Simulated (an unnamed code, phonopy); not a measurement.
## ScAl3: B_T against temperature, fitted and tested on a withheld row

System: ScAl3, 1 Sc and 3 Al in the cell, space group Pm-3m. Cell as run: a = 4.071, b = 4.071, c = 4.071 Å, angles 90.0, 90.0, 90.0°, 4 atoms. From the study “Quasi-harmonic thermodynamics of ScAl3 (Pm-3m)”.

Method: DFT PBEsol, scalar-relativistic, plane waves, PAW; PAW set soft_1 (unnamed code). The q-mesh is coarse, and the expansion can converge slowly with it. C_P at room temperature is 92 % of the classical 3R an atom, so the stiffest modes are still partly frozen out. In this metal the study includes the electrons' free energy, which adds a term that grows with temperature, so the heat capacities need not level off at 3R.

Phonopy-qha, vinet fit of F(V) at each temperature.

Computed values, one withheld:

| temperature (K) | B_T (GPa) |
| --- | --- |
| 100 | 89.16 |
| 150 | 88.48 |
| 200 | 87.68 |
| 250 | 86.81 |
| 300 | 85.91 |
| 350 | 84.99 |
| 400 | 84.05 |
| 450 | 83.10 |
| 500 | 82.14 |
| 550 | 81.17 |
| 600 | 80.20 |
| 650 | 79.22 |
| 700 | ? |
| 750 | 77.25 |
| 800 | 76.26 |
| 850 | 75.27 |

Q: What B_T should the row at temperature = 700 K hold? Fit a suitable law to the other rows.

**Law.** Once most modes are excited, both the growth of the volume and the vibrations' own part of the curvature go almost in proportion to T, so B_T is close to a straight line. Only rows from 300 K up are used. In symbols, B_T = c0 + c1 τ, τ = T/100 K, with B_T in GPa.

**Fit.** Least squares on 11 rows: the means are 5.63636 for τ and 80.8691 for the value; the sums about the means are Sxx = 34.0455 and Sxy = -66.0236. So c1 = Sxy/Sxx = -1.9393 and c0 = 80.8691 − c1 × 5.63636 = 91.7996.

| temperature (K) | τ | computed | fit | computed − fit |
| --- | --- | --- | --- | --- |
| 300 | 3 | 85.91 | 85.982 | -0.072 |
| 350 | 3.5 | 84.99 | 85.012 | -0.022 |
| 400 | 4 | 84.05 | 84.042 | 0.008 |
| 450 | 4.5 | 83.10 | 83.073 | 0.027 |
| 500 | 5 | 82.14 | 82.103 | 0.037 |
| 550 | 5.5 | 81.17 | 81.133 | 0.037 |
| 600 | 6 | 80.20 | 80.164 | 0.036 |
| 650 | 6.5 | 79.22 | 79.194 | 0.026 |
| 750 | 7.5 | 77.25 | 77.255 | -0.005 |
| 800 | 8 | 76.26 | 76.285 | -0.025 |
| 850 | 8.5 | 75.27 | 75.316 | -0.046 |

The modulus falls by 1.94 GPa for each 100 K, 2.3 % of its value at 300 K.

**Prediction.** At temperature = 700 K, τ = 7, so the law predicts 78.224 GPa. The computed value is 78.23 GPa, within one unit of its last digit of the prediction. The row lies between fitted rows, so this is an interpolation. The miss is of the size of the rounding of the printed values.

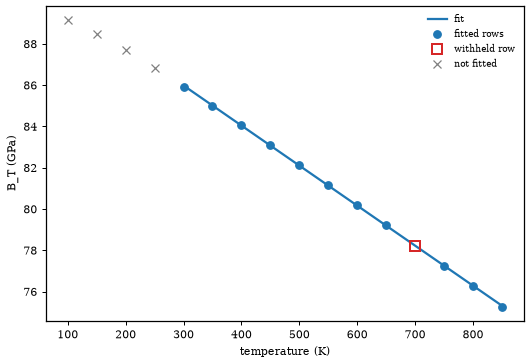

The rows, the fitted law and the withheld row.

Measured cost of this study's runs, whether or not they are used above (unnamed code, PBEsol, ScAl3, 4 atoms), all on 8 threads of Arm Neoverse V2, shared host:

| run | k-mesh | cutoff | q-mesh | runs | wall time |
| --- | --- | --- | --- | --- | --- |
| SCF | 4×4×4 | 420 eV | – | 1 | 0.3 s |
| cell relaxation | 10×10×10 | 420 eV | – | 2 | 1.8 s each |
| cell relaxation | 10×10×10 | 550 eV | – | 1 | 1.3 s |
| DFPT phonons and thermal expansion | 10×10×10 | 550 eV | 2×2×2 | 1 | 5.7 min |

[Hosts, paths, dates, database ids (printed as entryN), source tags and the programs' standing remarks are cut or masked in the printed files.]

[A step with changed settings may run another functional than the one named; its input shows which.]

[Pressures of single members of a volume series are the stress at the run's cutoff; with an incomplete basis they can lie off −dE/dV of the same runs, and they are not shown converged.]
